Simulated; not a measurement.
**GdCoC2: which magnetic order is lowest**

Does GdCoC2 prefer parallel or opposed moments?

Program: an electronic-structure code. Level of theory: PBE with U = 6 eV on Gd f; plane-wave spin-polarised DFT, collinear, PAW, self-consistent single point; PAW set soft_1. Results are calculated unless marked as measured.

## 1. Starting point

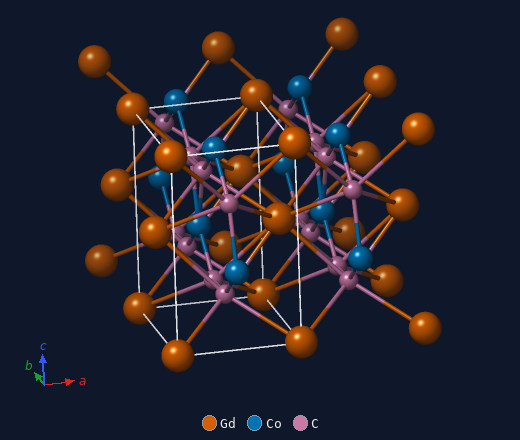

The starting structure, seen slightly off an axis (gadolinium orange, cobalt blue, carbon pink). 2×2×1 cells are drawn. This picture shows the conventional cell, with its axes. Some periodic images of atoms are drawn too.

## 2. Start 1: ferro ++

The density is converged from the given moments; the state reached depends on that start.

All moments start parallel, the simplest order.

The input, input.yaml:

```yaml
crystal:
  lattice:
    - [3.64299258, 0.0, 0.0]
    - [0.0, 2.241891455, 3.00195004]
    - [0.0, -2.241891455, 3.00195004]
  atoms:
    - { symbol: Gd, position: [0.0, 0.00388472, 0.00388472], spin: 7.0 }
    - { symbol: Co, position: [0.5, 0.38828412, 0.38828412], spin: 2.0 }
    - { symbol: C, position: [0.5, 0.84968538, 0.54313322] }
    - { symbol: C, position: [0.5, 0.54313322, 0.84968538] }
magnetization:
  spin_polarized: true
kpoints:
  mp_grid: { grid: [8, 8, 8] }
hamiltonian:
  xc: pbe
  hubbard:
    sites: [{ species: Gd, l: f, u_eff: 6.0 }]
    projectors: ortho-atomic
  pseudopotentials: { kind: paw, paw: { folder: soft_1 } }
scf:
  occupations: { method: fermi_dirac, width: 0.05 }
  lower_state_search: "off"
checkpoint:
  write: ground.run
  compress: false
  write_wavefunctions: false
  write_every: 100000
```

On the command line:

```sh
> dft run input.yaml --threads 4 --pin off --max-ram 8192MiB --backend cpu --events-out ev --progress --plain --runs-dir out
```

Numbers of over 12 decimals in the logs are rounded to 6 here.

The log of the run:

```text
Engine: dft, x86_64-unknown-linux-gnu
Pseudopotentials: kind: paw
Pseudopotential: Gd, paw, valence charge 18, recommended cutoff 420 eV (normal), soft_1/Gd.paw
Pseudopotential: Co, paw, valence charge 17, recommended cutoff 420 eV (normal), soft_1/Co.paw
Pseudopotential: C, paw, valence charge 4, recommended cutoff 420 eV (normal), soft_1/C.paw
Functional definition: PBE
  parameter kappa = 0.804
  parameter beta = 0.066725
  exchange = pbe_x(kappa = kappa, mu = beta*pi^2/3)
  correlation = pbe_c(beta = beta)
Crystal: 4 atoms, lattice volume = 49.035 Å³
Basis set: ecut = 420 eV, 977 PW (Γ)
Bands: 32, of which v1, the nominal top of the filled ones, is band 22 counted from 1 (21 counted from 0)
Symmetry: 4 space group operations
Space group: Amm2 (ITA 38), of the structure as read, at distance tolerance 3.7e-5 Å
Magnetic group: BNS 38.187 (UNI 285), of the structure as read, at distance tolerance 3.7e-5 Å
k-points: 105 of 512 (time reversal used)
Non-local potential: Gd, projectors of the file, l = 0: 3, l = 1: 2, l = 2: 2, l = 3: 3
Non-local potential: Co, projectors of the file, l = 0: 3, l = 1: 2, l = 2: 3, l = 3: 1
Non-local potential: C, projectors of the file, l = 0: 2, l = 1: 2, l = 2: 1
PAW form: soft (Blöchl's): semilocal exchange-correlation on the pseudo side does not see the compensation charge
PAW one-centre angular grid: Gd, 590 points (default); XC on 64 Gauss nodes
PAW one-centre angular grid: Co, 590 points (default); XC on 64 Gauss nodes
PAW one-centre angular grid: C, 110 points (default); XC on 64 Gauss nodes
Initial density: superposition of atomic densities (chi_scale 0.1, normalization cell, long waves kept (reshape's long-wave potential 0.00 eV rms))
Starting moments: Σ|m| = 9 μB on 2 of 4 sites
Initial wavefunctions: pseudopotential atomic-orbital guess
Functional: x = pbe(κ = 0.804, μ = 0.219515), c = pbe(β = 0.066725)
SCF iter   1: F=—  HF=-14959.006073 eV  |F-HF|=—  |Δ(HF+E_count)|=         —  Δρ=2.36e-1 (↑2.25e-1 ↓2.36e-1)  dr2=1.06e1  dr2_m=2.10e1  M=8.524 μB ∫|m|=8.797 μB  β_m=0.30  ethr=3.10e-3  ⟨swp⟩=5.4  Hψ=24978  notcnv=0
preconditioner: auto → Kerker (q_TF=auto, 2.669 Å⁻¹)  [metal: Δε(μ)=0.006 eV  Ē_g=11.879 eV  σ=0.050 eV  W_gap=0.03  n_scr=16 (ndim 8)  ℏωp=30.5 eV  f_vac=0.000  D(μ)=2.77/eV (n_scr^D=22)]
spin=Collinear: Kerker preconditioning applied to the charge; magnetization (m = ρ↑ − ρ↓) channel mixes plain (no charge-response kernel on spin).
SCF iter   2: F=—  HF=-14960.323344 eV  |F-HF|=—  |Δ(HF+E_count)|=    1.32e0  Δρ=2.25e-1 (↑1.45e-1 ↓2.25e-1)  dr2=9.17e0  dr2_m=1.34e1  M=7.468 μB ∫|m|=7.776 μB  β_m=0.30  ethr=3.10e-3  ⟨swp⟩=3.0  Hψ=15849  notcnv=0  defer=499
SCF iter   3: F=—  HF=-14960.691013 eV  |F-HF|=—  |Δ(HF+E_count)|=   3.68e-1  Δρ=1.31e-1 (↑1.10e-1 ↓1.31e-1)  dr2=7.90e-1  dr2_m=6.37e0  M=7.647 μB ∫|m|=7.905 μB  β_m=0.30  ethr=3.10e-3  ⟨swp⟩=3.3  Hψ=13747  notcnv=0  defer=525
SCF iter   4: F=—  HF=-14961.145921 eV  |F-HF|=—  |Δ(HF+E_count)|=   4.55e-1  Δρ=9.22e-2 (↑8.62e-2 ↓9.22e-2)  dr2=1.37e-1  dr2_m=3.56e0  M=7.574 μB ∫|m|=7.814 μB  β_m=0.30  ethr=1.84e-3  ⟨swp⟩=2.8  Hψ=11802  notcnv=0  defer=520
SCF iter   5: F=—  HF=-14961.382022 eV  |F-HF|=—  |Δ(HF+E_count)|=   2.36e-1  Δρ=6.95e-2 (↑6.37e-2 ↓6.95e-2)  dr2=1.27e-1  dr2_m=1.98e0  M=7.487 μB ∫|m|=7.713 μB  β_m=0.30  ethr=3.18e-4  ⟨swp⟩=2.7  Hψ=11310  notcnv=0  defer=495
SCF iter   6: F=—  HF=-14961.511053 eV  |F-HF|=—  |Δ(HF+E_count)|=   1.29e-1  Δρ=5.22e-2 (↑5.22e-2 ↓4.49e-2)  dr2=6.78e-2  dr2_m=1.04e0  M=7.469 μB ∫|m|=7.680 μB  β_m=0.30  ethr=2.95e-4  ⟨swp⟩=2.7  Hψ=11114  notcnv=0  defer=495
SCF iter   7: F=—  HF=-14961.589243 eV  |F-HF|=—  |Δ(HF+E_count)|=   7.82e-2  Δρ=3.94e-2 (↑3.94e-2 ↓3.39e-2)  dr2=2.40e-2  dr2_m=6.01e-1  M=7.413 μB ∫|m|=7.610 μB  β_m=0.30  ethr=1.58e-4  ⟨swp⟩=2.4  Hψ=10853  notcnv=0  defer=488
Mixer restart at iter 7: flushing history
spin-set hold released at iteration 7 (site moments contracting): the magnetisation degrees of freedom join the quasi-Newton model from the next iteration; the mixer history was flushed
SCF iter   8: F=—  HF=-14961.632346 eV  |F-HF|=—  |Δ(HF+E_count)|=   4.31e-2  Δρ=2.85e-2 (↑2.81e-2 ↓2.85e-2)  dr2=3.23e-3  dr2_m=3.59e-1  M=7.364 μB ∫|m|=7.547 μB  β_m=0.65  ethr=5.58e-5  ⟨swp⟩=2.2  Hψ=8511  notcnv=0  defer=487
SCF iter   9: F=—  HF=-14961.858655 eV  |F-HF|=—  |Δ(HF+E_count)|=   2.26e-1  Δρ=4.31e-2 (↑4.31e-2 ↓3.10e-2)  dr2=2.08e0  dr2_m=1.68e-2  M=7.255 μB ∫|m|=7.394 μB  β_m=0.39  ethr=7.51e-6  ⟨swp⟩=3.9  Hψ=17358  notcnv=0  defer=479  recentre
[...]
SCF iter  11: F=—  HF=-14961.706092 eV  |F-HF|=—  |Δ(HF+E_count)|=   1.18e-2  Δρ=3.90e-3 (↑2.09e-3 ↓3.90e-3)  dr2=1.62e-3  dr2_m=3.95e-3  M=7.095 μB ∫|m|=7.237 μB  β_m=0.86  ethr=7.51e-6  ⟨swp⟩=2.8  Hψ=12924  notcnv=0  defer=466
SCF iter  12: F=—  HF=-14961.708344 eV  |F-HF|=—  |Δ(HF+E_count)|=   2.25e-3  Δρ=2.34e-3 (↑2.34e-3 ↓1.19e-3)  dr2=4.51e-3  dr2_m=2.32e-4  M=7.041 μB ∫|m|=7.310 μB  β_m=0.72  ethr=3.76e-6  ⟨swp⟩=2.4  Hψ=13130  notcnv=0  defer=480
SCF iter  13: F=—  HF=-14961.707973 eV  |F-HF|=—  |Δ(HF+E_count)|=   3.71e-4  Δρ=1.61e-3 (↑1.61e-3 ↓1.21e-3)  dr2=3.20e-3  dr2_m=3.58e-5  M=7.033 μB ∫|m|=7.324 μB  β_m=0.86  ethr=3.76e-6  ⟨swp⟩=2.2  Hψ=10419  notcnv=0  defer=480
SCF iter  14: F=—  HF=-14961.707808 eV  |F-HF|=—  |Δ(HF+E_count)|=   1.65e-4  Δρ=3.39e-4 (↑3.39e-4 ↓6.23e-5)  dr2=3.74e-5  dr2_m=1.42e-5  M=7.022 μB ∫|m|=7.344 μB  β_m=0.93  ethr=3.76e-6  ⟨swp⟩=1.6  Hψ=6811  notcnv=0  defer=480
SCF iter  15: F=—  HF=-14961.707817 eV  |F-HF|=—  |Δ(HF+E_count)|=   9.57e-6  Δρ=1.77e-4 (↑1.61e-4 ↓1.77e-4)  dr2=4.18e-5  dr2_m=1.90e-7  M=7.026 μB ∫|m|=7.337 μB  β_m=0.97  ethr=8.70e-8  ⟨swp⟩=2.2  Hψ=8568  notcnv=0  defer=480
SCF iter  16: F=—  HF=-14961.707815 eV  |F-HF|=—  |Δ(HF+E_count)|=   2.68e-6  Δρ=3.09e-5 (↑3.09e-5 ↓1.48e-5)  dr2=3.37e-7  dr2_m=1.84e-7  M=7.026 μB ∫|m|=7.338 μB  β_m=0.97  ethr=8.70e-8  ⟨swp⟩=1.9  Hψ=6783  notcnv=0  defer=480
SCF iter  17: F=—  HF=-14961.707815 eV  |F-HF|=—  |Δ(HF+E_count)|=   1.41e-7  Δρ=1.49e-5 (↑1.36e-5 ↓1.49e-5)  dr2=3.20e-7  dr2_m=1.20e-9  M=7.025 μB ∫|m|=7.338 μB  β_m=0.95  ethr=7.84e-10  ⟨swp⟩=2.1  Hψ=9908  notcnv=0  defer=480
iter 18 met the thresholds in force, and the SCF goes on: an eigenvalue changes by 0.69 meV, over its tolerance of 0.50 meV (output.eigenvalues, Limitations)
SCF iter  18: F=-14961.707815 eV  HF=-14961.707815 eV  |F-HF|=1.44e-8  |Δ(HF+E_count)|=   2.45e-8  Δρ=3.90e-6 (↑3.90e-6 ↓2.50e-6)  dr2=1.93e-8  dr2_m=6.26e-10  M=7.025 μB ∫|m|=7.338 μB  β_m=0.97  ethr=2.33e-10  ⟨swp⟩=1.7  Hψ=15619  notcnv=0
SCF iter  19: F=-14961.707815 eV  HF=-14961.707815 eV  |F-HF|=8.75e-10  |Δ(HF+E_count)|=  6.73e-11  Δρ=1.00e-6 (↑5.86e-7 ↓1.00e-6)  dr2=1.23e-9  dr2_m=6.13e-11  M=7.025 μB ∫|m|=7.338 μB  ethr=4.48e-11  ⟨swp⟩=1.2  Hψ=16969  notcnv=0
SCF 1 converged in 19 iterations: F = -14961.707815 eV  dr2 = 1.23e-9
  greatest PAW one-centre occupation: 1.000 electrons in one spin orbital (limit 2), on the Co atom at site 1 (counted from 0), in its partial waves of l = 1
SCF converged after 19 iterations
an eigenvalue changed by more than its tolerance at an iteration that met the thresholds in force, so the SCF went on 1 time: the last check found none over its tolerance
Magnetization: 7.0252 μB (25.0126 up, 17.9874 down)
Absolute magnetization: 7.3385 μB (∫|ρ↑−ρ↓|, with the PAW one-centre terms)
Spin contamination: 0.0692 ħ² per cell (⟨S²⟩ above its minimum at these occupations)
Per-site moments (μB) at R_I (Å): [(6.985319, 1.096881), (-0.105370, 0.798162), (-0.011075, 0.566987), (-0.011075, 0.566987)]
Free energy (F): -14961.707815 eV
Harris-Foulkes:  -14961.707815 eV  (|F-HF|=8.75e-10)
Internal energy: -14961.694923 eV  (E = F + TS)
E sigma→0 (E₀):  -14961.701369 eV
Entropy (-TS):   -0.012892 eV (-3.223 meV/atom)
Fermi energy:    15.375583 eV
--- Per-component energies (eV) ---
  E_band       = -238.281746
  E_kinetic    = 827.445061
  E_local      = -5368.284699  (includes V_loc(G=0)·N_el)
  E_nonlocal   = 929.154090
  E_hartree    = 2321.403006
  E_xc         = -405.529339
  E_vxc        = -455.750270  (∫ρ·V_xc dr)
  E_hubbard    = 0.180367  (on-site DFT+U / exact-exchange correction)
  E_vhub       = -20.776346  (the Hubbard potential's part of the band-sum identity)
  E_paw        = -8278.920583  (= ΣΔE_a)
  E_vpaw       = -792.874658  (= ΣTr[D̂ρ^β])
  E_aug_tail   = 0.000010  (compensation charges beyond the density's cutoff)
  E_ewald      = -4987.142836
  E_smearing   = -0.012892  (= −TS)
  E_closure    = 0.000000  (closes the sum)
  Σ components = -14961.707815   (vs F -14961.707815, Δ=0.00e0)
Occupation matrices written to <dir>
```

Run time: 12 s. Hardware: 4 threads of Intel Xeon Platinum 8488C (Sapphire Rapids), shared host; peak memory 0.67 GiB; 44 s of CPU time.

Reading the cycles: dr2 is the Hartree energy of the density residual (eV), the measure of convergence; HF is the Harris–Foulkes estimate of the energy, which meets the free energy F at convergence.

Site moment by atom:

| atom | site moment (μB) |
| --- | --- |
| Gd1 | 6.99 |
| Co2 | -0.11 |
| C3 | -0.01 |
| C4 | -0.01 |

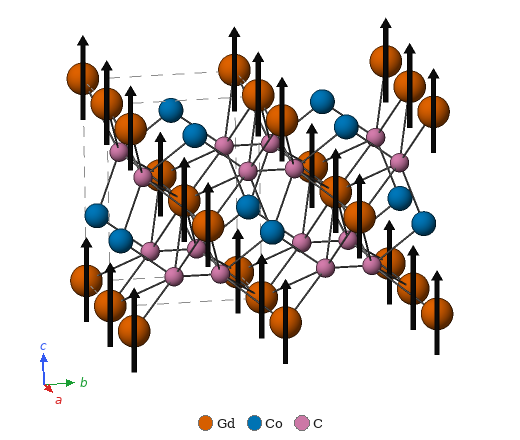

Site moment as arrows, the longest 6.99 μB. Up and down stand for the sign. Arrows give size and sign along the axis of quantisation, drawn up and down the page. 2×2×1 conventional cells are drawn. Some periodic images of atoms are drawn too.

The run ends ferromagnetic, with moments up to 6.99 μB; some typed moments fell under 0.15 μB.

## 3. Order 2, typed as antiferro q=(0,0,1/2) +−+−

Wavevectors q are in fractions of the reciprocal vectors of the first cell as typed.

Now an order with opposed moments, at the same cutoff and smearing.

The cell is doubled to 8 atoms to hold this order.

input.yaml, the sections that differ from step 2:

```yaml
crystal:
  lattice:
    - [3.64299258, 0.0, 0.0]
    - [0.0, 2.241891455, 3.00195004]
    - [0.0, -4.48378291, 6.00390008]
  atoms:
    - { symbol: Gd, position: [0.0, 0.00388472, 0.00194236], spin: 7.0 }
    - { symbol: Gd, position: [0.0, 0.00388472, 0.50194236], spin: -7.0 }
    - { symbol: Co, position: [0.5, 0.38828412, 0.19414206], spin: 2.0 }
    - { symbol: Co, position: [0.5, 0.38828412, 0.69414206], spin: -2.0 }
    - { symbol: C, position: [0.5, 0.84968538, 0.27156661] }
    - { symbol: C, position: [0.5, 0.84968538, 0.77156661] }
    - { symbol: C, position: [0.5, 0.54313322, 0.42484269] }
    - { symbol: C, position: [0.5, 0.54313322, 0.92484269] }
kpoints:
  mp_grid: { grid: [8, 8, 4] }
output:
  write_density: true
  write_potential: true
  elf: true
  volumetric_format: npy
# magnetization, hamiltonian, scf, checkpoint: as in step 2
```

The log of the run:

```text
[...]
Crystal: 8 atoms, lattice volume = 98.070 Å³
Basis set: ecut = 420 eV, 1933 PW (Γ)
Bands: 63, of which v1, the nominal top of the filled ones, is band 43 counted from 1 (42 counted from 0)
Symmetry: 2 space group operations
[...]
k-points: 90 of 256 (time reversal used)
[...]
Starting moments: Σ|m| = 18 μB on 4 of 8 sites
Starting magnetic order: antiferromagnet; a translation exchanges its spin sublattices: spin-degenerate at every k-point
[...]
SCF iter   1: F=—  HF=-29918.360603 eV  |F-HF|=—  |Δ(HF+E_count)|=         —  Δρ=2.30e-1 (↑2.30e-1 ↓2.30e-1)  dr2=2.10e1  dr2_m=4.17e1  M=0.000 μB ∫|m|=17.603 μB  β_m=0.30  ethr=3.10e-3  ⟨swp⟩=6.0  Hψ=20549  notcnv=0  defer=150
[...]
SCF iter  18: F=-29923.409881 eV  HF=-29923.409882 eV  |F-HF|=4.81e-8  |Δ(HF+E_count)|=   2.76e-8  Δρ=4.06e-6 (↑4.06e-6 ↓4.06e-6)  dr2=5.81e-8  dr2_m=6.66e-10  M=0.000 μB ∫|m|=14.514 μB  ethr=1.16e-10  ⟨swp⟩=10.0  Hψ=26879  notcnv=0
SCF 1 converged in 18 iterations: F = -29923.409881 eV  dr2 = 5.81e-8
[...]
SCF converged after 18 iterations
Magnetization: 0.0000 μB (43.0000 up, 43.0000 down)
Absolute magnetization: 14.5169 μB (∫|ρ↑−ρ↓|, with the PAW one-centre terms)
[...]
Per-site moments (μB) at R_I (Å): [(6.979007, 1.096881), (-6.979007, 1.096881), (-0.066101, 0.798162), (0.066101, 0.798162), (-0.00366349, 0.566987), (0.00366349, 0.566987), (0.012607, 0.566987), (-0.012607, 0.566987)]
Free energy (F): -29923.409881 eV
[...]
Internal energy: -29923.383612 eV  (E = F + TS)
E sigma→0 (E₀):  -29923.396747 eV
Entropy (-TS):   -0.026269 eV (-3.284 meV/atom)
Fermi energy:    15.370605 eV
[...]
--- Band table (eV; the first three rows and the last of 180) ---
  k-point 0 ↑: bands = [... 39 lower, 14.1737, 14.3827, 14.9467, 15.2170, 16.1742, 16.5844, 16.9664, 17.1181, ... 16 higher]
  k-point 1 ↑: bands = [... 39 lower, 14.0935, 14.2658, 14.8846, 15.0671, 16.2146, 16.5738, 17.2419, 17.2563, ... 16 higher]
  k-point 2 ↑: bands = [... 39 lower, 14.0505, 14.0927, 14.8832, 14.9029, 16.2477, 16.5847, 17.3689, 17.5667, ... 16 higher]
  k-point 89 ↓: bands = [... 39 lower, 14.3805, 14.4756, 14.7252, 14.7672, 15.4475, 15.5170, 17.6423, 18.0080, ... 16 higher]
Occupation matrices written to <dir>
```

It took 24 s on 4 threads; peak memory 1.1 GiB.

Site moment by atom:

| atom | site moment (μB) |
| --- | --- |
| Gd1 | 6.98 |
| Gd2 | -6.98 |
| Co3 | -0.07 |
| Co4 | 0.07 |
| C5 | 0.00 |
| C6 | 0.00 |
| C7 | 0.01 |
| C8 | -0.01 |

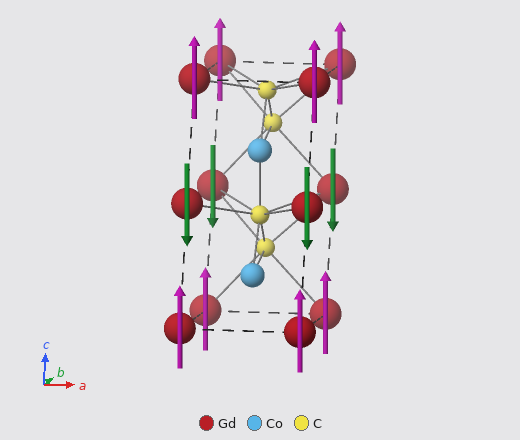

Site moment as arrows, the longest 6.98 μB. Up and down stand for the sign. Arrows give size and sign along the axis of quantisation, drawn up and down the page. The two directions have two colours. Bonds to atoms that aren't drawn are left out. Some periodic images of atoms are drawn too.

The run ends antiferromagnetic, with moments up to 6.98 μB; some typed moments fell under 0.15 μB, 0.718 meV an atom above the first run in free energy.

## 4. Order 3, typed as antiferro q=(1/2,1/2,1/2) +−+−

The density is converged from the given moments; the state reached depends on that start.

This order needs a doubled cell of 8 atoms.

This run holds the same structure in another cell (a 3.643 → 7.286 Å, b 3.747 → 5.226 Å, c 7.493 → 5.226 Å, α 73.5 → 50.8°, β 90.0 → 45.8°, γ 90.0 → 45.8°).

input.yaml, the sections that differ from step 3:

```yaml
crystal:
  lattice:
    - [7.28598516, 0.0, 0.0]
    - [3.64299258, 2.241891455, 3.00195004]
    - [3.64299258, -2.241891455, 3.00195004]
  atoms:
    - { symbol: Gd, position: [0.99611528, 0.00388472, 0.00388472], spin: 7.0 }
    - { symbol: Gd, position: [0.49611528, 0.00388472, 0.00388472], spin: -7.0 }
    - { symbol: Co, position: [0.86171588, 0.38828412, 0.38828412], spin: 2.0 }
    - { symbol: Co, position: [0.36171588, 0.38828412, 0.38828412], spin: -2.0 }
    - { symbol: C, position: [0.5535907, 0.84968538, 0.54313322] }
    - { symbol: C, position: [0.0535907, 0.84968538, 0.54313322] }
    - { symbol: C, position: [0.5535907, 0.54313322, 0.84968538] }
    - { symbol: C, position: [0.0535907, 0.54313322, 0.84968538] }
kpoints:
  mp_grid: { grid: [4, 8, 8] }
# magnetization, hamiltonian, scf, checkpoint: as in step 3
# output: removed
```

The log of the run:

```text
[...]
Crystal: 8 atoms, lattice volume = 98.070 Å³
Basis set: ecut = 420 eV, 1949 PW (Γ)
Bands: 63, of which v1, the nominal top of the filled ones, is band 43 counted from 1 (42 counted from 0)
Symmetry: 2 space group operations
[...]
k-points: 78 of 256 (time reversal used)
[...]
Starting moments: Σ|m| = 18 μB on 4 of 8 sites
[...]
Free energy (F): -29923.406267 eV
[...]
Internal energy: -29923.380042 eV  (E = F + TS)
E sigma→0 (E₀):  -29923.393155 eV
Entropy (-TS):   -0.026226 eV (-3.278 meV/atom)
Fermi energy:    15.371185 eV
[...]
Occupation matrices written to <dir>
[key lines of the parts left out:]
SCF converged after 18 iterations
Magnetization: 0.0000 μB (43.0000 up, 43.0000 down)
```

Wall time 18 s (4 threads); peak memory 1 GiB; 68 s of CPU time.

Site moment by atom:

| atom | site moment (μB) |
| --- | --- |
| Gd1 | 6.98 |
| Gd2 | -6.98 |
| Co3 | 0.00 |
| Co4 | 0.00 |
| C5 | 0.00 |
| C6 | 0.00 |
| C7 | 0.00 |
| C8 | 0.00 |

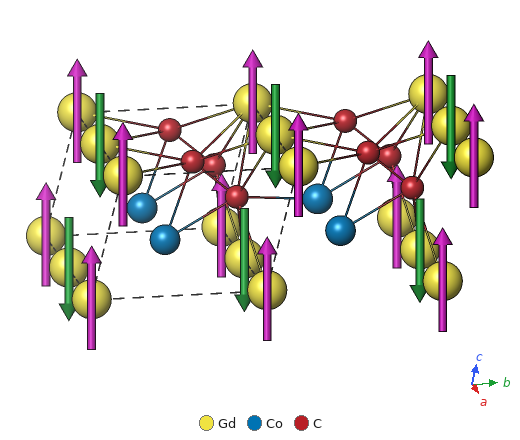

Site moment as arrows, the longest 6.98 μB. Up and down stand for the sign. Arrows give size and sign along the axis of quantisation, drawn up and down the page. The two directions have two colours. Bonds to atoms that aren't drawn are left out. 1×2×1 cells are drawn. Some periodic images of atoms are drawn too.

The run ends antiferromagnetic, with moments up to 6.98 μB; some typed moments fell under 0.15 μB, 1.17 meV an atom above the first run in free energy.

(Part 1 of 2 ends here.)

[Logs and program files are shortened in this print: banners, set-up blocks, solver, clock and traceback lines can be left out without a mark of their own.]

[Logs are printed without paths, hosts, clocks, repeated set-up lines and the standing remarks that a program may print on its own settings, such as how far it seeks lower states.]

[Hosts, paths, dates, database ids (printed as entryN), source tags and the programs' standing remarks are cut or masked in the printed files.]

[Where a cell is said to come from a database of computed structures, the database is the Materials Project.]
